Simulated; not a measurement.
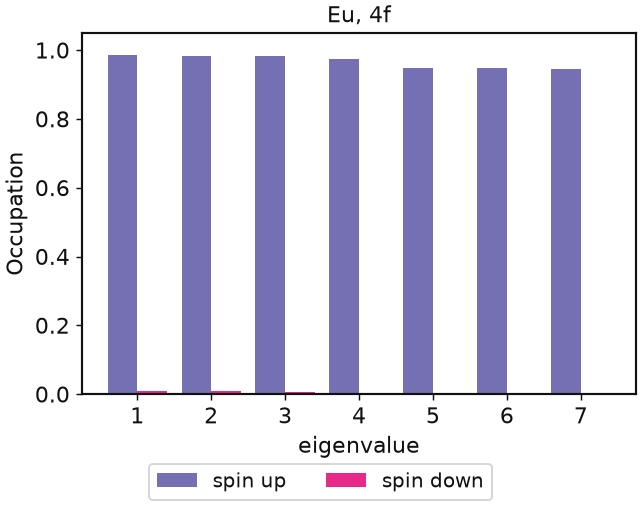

Write a caption with the findings.

Eigenvalues of the local occupation matrix of the f shell (Löwdin-orthogonalised atomic projectors). System: EuAl4Si2Rh, space group P4/mmm (No. 123), 8 atoms in the cell. Level of theory: DFT PBEsol, scalar-relativistic, plane waves, PAW, spin-polarised, 4×4×2 k mesh, 420 eV cutoff.

Counting eigenvalues over 0.6 as filled, Eu has 7 filled f states (f⁷), 7 up and 0 down; the eigenvalues sum to 6.8.

The run may have settled in a state above the lowest, so this need not be the ground state. The k mesh is coarse for this system. Spin-orbit coupling is left out, which matters for Eu. Open shells can settle in several states, and this one need not be the lowest.

Cost: the PBEsol single point behind this (8 atoms in its input) took 6.7 s on 8 threads of Arm Neoverse V1, with a peak memory of 0.56 GiB. The host was shared, so the time is rough. The program was a development build.
